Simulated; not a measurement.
# The vacancy V_Br (site 1) in BaBr2 (Pnma) at charge 0, part 2 of 2

How does the lattice of BaBr2 (Pnma) respond to V_Br (site 1) at charge 0, and which states lie at the filling edge? The model is a cell of 72 host atoms with 1 Br taken out.

Plane-wave PAW DFT, PBEsol; relaxation and single points of a defect supercell.

So far: The starting structure; Relaxation, PBEsol.

### Step 3. Levels and charges at this geometry

Level of this step: plane-wave PAW DFT, PBEsol; single point of a neutral defect supercell on the structure relaxed with PBEsol; PAW set soft_1.

Defect states can disperse in a cell of this size, so the energy is taken again at a 2×2×2 shifted mesh, on the relaxed structure. This run also reports how far each state near the gap is spread, and the spin density at the nuclei.

The sampling is now a 2×2×2 shifted mesh.

q0_M1.point/input.yaml

```yaml
crystal:
  checkpoint: "../q0_M1.relax.run"
  host: checkpoint
basis:
  ecutwfc: 420
  xc_grid: 2
hamiltonian:
  xc: pbesol
  pseudopotentials: { kind: paw, paw: { folder: soft_1 }, xc_functional: pbe }
kpoints:
  mp_grid: { grid: [2, 2, 2], shift: [0.5, 0.5, 0.5] }
magnetization:
  spin_polarized: true
  initial_magnetization: 1
  spin_locking: { lock_magnetization: hard }
scf:
  occupations: { method: fermi_dirac, width: 0.01 }
  max_iter: 60
output:
  forces: true
  eigenvalues: true
  charged_corrections:
    epsilon: [3.83, 3.85, 3.88]
    static_epsilon: [11.3, 10.17, 11.19]
    defect_position: [0.571488, 0.416667, 0.570229]
  eigenstates: { localisation: true }
  populations: true
  efg: {}
checkpoint:
  read: "../q0_M1.relax.run"
  write: "../q0_M1.point.run"
  compress: false
  write_wavefunctions: false
  write_every: 100000
```

On the command line:

```sh
> dft run input.yaml --threads 8 --pin off --max-ram 15073MiB --backend cpu --events-out ev --progress --plain --runs-dir out
```

Numbers of over 12 decimals in the logs are rounded to 6 here.

Output:

```text
[...]
crystal.checkpoint: the structure is that of <dir>, a `relax` run, at its step 4: its result, under pbesol at a charge of 0 e; 71 atoms read, 0 with a starting moment; crystal.structure_sha256 for this input is
Ba: output.efg is read without spin–orbit coupling, which moves field gradients at and beside such atoms by some per cent and up to a factor of two; PAW files take it under magnetization.noncollinear and magnetization.spin_orbit
[...]
Crystal: 71 atoms, lattice volume = 2357.899 Å³
Basis set: ecut = 420 eV, 46151 PW (Γ), exchange–correlation on 240×200×144 points (8 copies of the dense FFT grid, shifted against one another)
Bands: 356, of which v1, the nominal top of the filled ones, is band 285 counted from 1 (284 counted from 0)
Symmetry: 1 space group operations
[...]
k-points: 4 of 8 (time reversal used)
[...]
Stability of the state it starts from, as read at its close in the collinear treatment: not read negative (Ritz values of 1 − χ₀K, real part plus size of imaginary part, from 1.0 to 2.1, by its mixing steps under no symmetry); [...]
Starting moments: Σ|m| = 1 μB on 71 of 71 sites; this step starts from the density that it was given
[...]
iter 1 solved again at ethr=5.84e-7 eV; its pass at ethr=3.10e-3 eV (dr2=3.32e-3 eV) is discarded
SCF iter   1: F=—  HF=-269479.322884 eV  |F-HF|=—  |Δ(HF+E_count)|=         —  Δρ=8.88e-6 (↑8.88e-6 ↓3.91e-6)  dr2=6.26e-6  dr2_m=4.12e-7  M=1.000 μB ∫|m|=1.029 μB  β_m=0.30  ethr=5.84e-7  ⟨swp⟩=11.1  Hψ=23445  notcnv=0  defer=2
eigensolver tolerance schedule: the retry pair's looser diagonalisation over-reported the residual by 529.48 of it (diagonalisation noise at 0.11 of the residual, at the tolerance the schedule requests for it); [...]
[...]
SCF iter   2: F=—  HF=-269479.322141 eV  |F-HF|=—  |Δ(HF+E_count)|=   7.43e-4  Δρ=6.57e-6 (↑6.57e-6 ↓2.74e-6)  dr2=3.24e-6  dr2_m=2.28e-7  M=1.000 μB ∫|m|=1.028 μB  β_m=0.65  ethr=1.10e-9  ⟨swp⟩=3.0  Hψ=5772  notcnv=0  defer=2
[...]
SCF iter   4: F=-269479.322141 eV  HF=-269479.322141 eV  |F-HF|=9.90e-10  |Δ(HF+E_count)|=   3.73e-9  Δρ=5.58e-7 (↑5.32e-7 ↓5.58e-7)  dr2=1.71e-8  dr2_m=2.68e-10  M=1.000 μB ∫|m|=1.028 μB  ethr=1.76e-11  ⟨swp⟩=8.8  Hψ=11461  notcnv=0
SCF 1 converged in 4 iterations: F = -269479.322141 eV  dr2 = 1.71e-8
[...]
SCF converged after 4 iterations
Magnetization: 1.0000 μB (285.0000 up, 284.0000 down)
Absolute magnetization: 1.0318 μB (∫|ρ↑−ρ↓|, with the PAW one-centre terms)
[...]
Per-site moments (μB) at R_I (Å): [(0.000171798, 1.314495), (0.00175184, 1.315269), (0.000803565, 1.315097), [... 68 left out ...]
Free energy (F): -269479.322141 eV
[...]
Internal energy: -269479.322141 eV  (E = F + TS)
E sigma→0 (E₀):  -269479.322141 eV
Fermi energy:    8.208319 (↑ 8.271555, ↓ 6.427590) eV
[...]
--- Forces (eV/Å), atoms counted from 1 ---
  atom   1  Ba    -0.00396555    -0.00279354     0.00001566
  atom   2  Ba     0.00484178     0.00195766    -0.00532035
  [... 3 atoms left out ...]
  atom   6  Br     0.00102459    -0.00140169     0.00159655
  [... 4 atoms left out ...]
  atom  11  Br    -0.00026471     0.00356103    -0.00028181
  [... 3 atoms left out ...]
  atom  15  Ba    -0.00852982     0.00165764    -0.00349692
  [... 2 atoms left out ...]
  atom  18  Br     0.00138820     0.00010707    -0.00008183
  [... 4 atoms left out ...]
  atom  23  Br    -0.00135205    -0.00415477    -0.00065140
  [... 16 atoms left out ...]
  atom  40  Ba     0.00530964    -0.01010190     0.00700681
  [... 3 atoms left out ...]
  atom  44  Br    -0.00058503     0.00579995    -0.00187421
  [... 4 atoms left out ...]
  atom  49  Ba     0.00326614     0.00171891    -0.00549655
  [... 2 atoms left out ...]
  atom  52  Ba     0.01075558     0.01156048     0.00626832
  [... 3 atoms left out ...]
  atom  56  Br    -0.00422075    -0.00717286    -0.00300444
  [... 15 atoms left out ...]
  max |Σ_I F_I| component: 2.88e-5 eV/Å
--- PAW observables at the nuclei: V_zz in 10²¹ V/m², potentials from the cell's mean, atoms counted from 1 ---
  [... 10 lines on atoms farther from the defect left out ...]
  atom   6  Br V_zz =    -4.101365   η = 0.6588   by run symmetry: allowed
            electrostatic potential = -4908.665903 V   contact ρ = 300928.396949 e/Å³   contact ρ_s (e/Å³): all electrons +0.185421, valence +0.186575
  [... 8 lines on atoms farther from the defect left out ...]
  atom  11  Br V_zz =    +4.002477   η = 0.9173   by run symmetry: allowed
[...]
atom  15  Ba V_zz =    +6.213789   η = 0.5654   by run symmetry: allowed
[...]
atom  18  Br V_zz =    -4.099245   η = 0.6589   by run symmetry: allowed
[...]
atom  23  Br V_zz =    +3.994809   η = 0.9189   by run symmetry: allowed
[...]
atom  40  Ba V_zz =    -4.588155   η = 0.5670   by run symmetry: allowed
[...]
atom  44  Br V_zz =    -4.420153   η = 0.7209   by run symmetry: allowed
[...]
atom  49  Ba V_zz =    +3.582240   η = 0.1290   by run symmetry: allowed
[...]
atom  52  Ba V_zz =    -4.588608   η = 0.5728   by run symmetry: allowed
[...]
atom  56  Br V_zz =    -4.405442   η = 0.7328   by run symmetry: allowed
[...]
--- Band table (eV; the first three rows and the last of 8) ---
[...]
[... further k-points left out ...]
--- Löwdin populations: 71 sites ---
  site symbol       q [e]    m [muB]
     0     Ba      8.3859     0.0002
     1     Ba      8.3851     0.0006
  [... 3 atoms left out ...]
     5     Br      7.6821     0.0042
  [... 4 atoms left out ...]
    10     Br      7.6763     0.0039
  [... 3 atoms left out ...]
    14     Ba      8.4257     0.0682
  [... 2 atoms left out ...]
    17     Br      7.6822     0.0041
  [... 4 atoms left out ...]
    22     Br      7.6764     0.0039
  [... 16 atoms left out ...]
    39     Ba      8.4361     0.0850
  [... 3 atoms left out ...]
    43     Br      7.6820     0.0040
  [... 4 atoms left out ...]
    48     Ba      8.4355     0.0781
  [... 2 atoms left out ...]
    51     Ba      8.4363     0.0854
  [... 3 atoms left out ...]
    55     Br      7.6820     0.0040
  [... 15 atoms left out ...]
  spilling = 0.011603 (of n_electrons = 569.000000)
```

The job ended after 9.4 min (8 threads of Arm Neoverse N1, shared host; peak memory 9.7 GiB).

Under PBEsol at a 2×2×2 shifted mesh the largest force component on this structure is 0.01 eV/Å.

States next to the filling edge at the first k-point, on the run's own zero (eigenstates.tsv). The participation number counts the atoms that a state is spread over, of 71; bands count from 0.

| spin | band | energy (eV) | occupation | participation | largest share on | share |
| --- | --- | --- | --- | --- | --- | --- |
| down | 278 | 4.166 | 1.00 | 43.0 | Br45 | 0.05 |
| down | 279 | 4.185 | 1.00 | 35.4 | Br20 | 0.06 |
| down | 280 | 4.195 | 1.00 | 34.7 | Br45 | 0.08 |
| down | 281 | 4.220 | 1.00 | 44.0 | Br53 | 0.05 |
| down | 282 | 4.253 | 1.00 | 38.0 | Br45 | 0.06 |
| down | 283 | 4.271 | 1.00 | 38.9 | Br10 | 0.04 |
| down | 284 | 8.581 | 0.00 | 19.4 | Ba15 | 0.11 |
| down | 285 | 8.784 | 0.00 | 46.8 | Ba49 | 0.05 |
| down | 286 | 8.998 | 0.00 | 53.7 | Ba40 | 0.04 |
| down | 287 | 9.085 | 0.00 | 56.1 | Ba13 | 0.03 |
| down | 288 | 9.109 | 0.00 | 52.8 | Ba28 | 0.04 |
| up | 279 | 4.184 | 1.00 | 35.2 | Br20 | 0.06 |
| up | 280 | 4.194 | 1.00 | 34.9 | Br45 | 0.08 |
| up | 281 | 4.219 | 1.00 | 44.1 | Br53 | 0.04 |
| up | 282 | 4.252 | 1.00 | 38.1 | Br45 | 0.06 |
| up | 283 | 4.271 | 1.00 | 38.8 | Br10 | 0.04 |
| up | 284 | 7.834 | 1.00 | 8.7 | Ba52 | 0.17 |
| up | 285 | 8.713 | 0.00 | 58.5 | Ba28 | 0.03 |
| up | 286 | 8.938 | 0.00 | 49.7 | Ba40 | 0.05 |
| up | 287 | 9.064 | 0.00 | 53.6 | Ba52 | 0.03 |
| up | 288 | 9.082 | 0.00 | 54.7 | Ba28 | 0.04 |
| up | 289 | 9.132 | 0.00 | 55.7 | Ba49 | 0.03 |

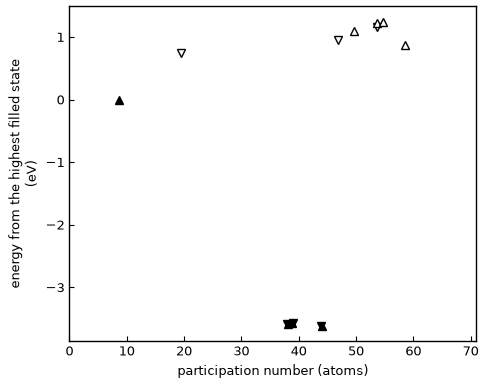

States next to the filling edge at the first k-point: energy against spread. Filled marks are occupied, open marks empty; triangles up and down are the spins.

Under PBEsol at the first k-point of a 2×2×2 shifted mesh, the highest filled state is spin up, spread over 9 of 71 atoms, and the lowest empty one, 0.75 eV above it, is spin down, spread over 19 of 71 atoms.

Löwdin populations of the atoms near the centre, and their excess over far atoms of the same element, which can also hold differences between inequivalent host sites (the log counts sites from 0):

| atom | distance from the centre (Å) | electrons | excess |
| --- | --- | --- | --- |
| Ba49 | 3.05 | 8.436 | 0.050 |
| Ba40 | 3.09 | 8.436 | 0.050 |
| Ba52 | 3.09 | 8.436 | 0.051 |
| Ba15 | 3.21 | 8.426 | 0.040 |
| Br11 | 3.56 | 7.676 | -0.003 |
| Br23 | 3.57 | 7.676 | -0.003 |
| Br44 | 3.64 | 7.682 | 0.003 |
| Br56 | 3.64 | 7.682 | 0.003 |

The largest moments in the atoms' spheres: Ba52 0.04, Ba40 0.04, Ba49 0.04, Ba15 0.04, Br11 0.00, Br23 0.00 μB.

Contact couplings A = (2/3) μ0 ge μB gN μN ρs / (2S h), for each element's most abundant magnetic isotope:

| atom | isotope | distance from the centre (Å) | contact spin density (e/Å³) | A (MHz) |
| --- | --- | --- | --- | --- |
| Ba52 | 137Ba | 3.09 | 1.55 | 114.8 |
| Ba40 | 137Ba | 3.09 | 1.54 | 114.0 |
| Ba49 | 137Ba | 3.05 | 1.43 | 105.8 |
| Ba15 | 137Ba | 3.21 | 1.03 | 76.5 |
| Br6 | 79Br | 3.73 | 0.185 | 30.9 |
| Br18 | 79Br | 3.73 | 0.185 | 30.8 |
| Br44 | 79Br | 3.64 | 0.181 | 30.2 |
| Br56 | 79Br | 3.64 | 0.181 | 30.2 |
| Br55 | 79Br | 3.92 | 0.130 | 21.7 |
| Br53 | 79Br | 4.05 | 0.0985 | 16.4 |

From the caveats of place-levels on the PBEsol run of this state at a 2×2×2 shifted mesh, each cut to its opening words:

- charge 0 (1 μB): flagged: stability check not made

### Step 4. Summary of results

| Property | Result |
| --- | --- |
| charge | 0 |
| total moment | 1.00 μB, locked in the input |
| energy gained in the first finished relaxation of this state as set up | 0.33 eV, from the randomly displaced start |
| largest displacement from the ideal sites | 0.16 Å |
| atoms nearest to the centre | Ba 3.05, Ba 3.09, Ba 3.09, Ba 3.21, Br 3.56, Br 3.57 Å |
| highest filled state at the first k-point | spin up, spread over 9 of 71 atoms |
| lowest empty state at the first k-point | 0.75 eV above it, spin down, spread over 19 of 71 atoms |
| largest contact hyperfine coupling | 115 MHz (137Ba, Ba52) |

In words: At charge 0 the cell relaxes by 0.33 eV from its start (a figure that depends in part on that start) in its first finished relaxation; after the last one (PBEsol) atoms stand up to 0.16 Å from the ideal sites; at the first k-point the highest filled state is spread over 9 of 71 atoms and the lowest empty one lies 0.75 eV above it. place-levels (PBEsol) holds charge 0 at 1 μB, and puts (+1/0) at 3.65 eV and (0/−1) at 4.25 eV (with band filling) above the valence top, with a gap of 4.12 eV. The energy fell by 0.331 eV from the randomly displaced start; against the sites as typed, Ba49 ends farthest off, by 0.16 Å, once the mean shift is taken out. What this leaves open: PBEsol makes the gap too small and tends to spread out bound carriers; spin–orbit coupling, which can matter with heavy atoms, is left out.

[Logs are printed without paths, hosts, clocks, repeated set-up lines and the standing remarks that a program may print on its own settings, such as how far it seeks lower states.]

[Hosts, paths, dates, database ids (printed as entryN), source tags and the programs' standing remarks are cut or masked in the printed files.]

[A defect's name tells the site on which it was built; relaxed atoms can leave that site.]

[For some hosts the program warned that the k-mesh of the response run may be too coarse for force constants and the static dielectric constant; such warnings are not shown here.]
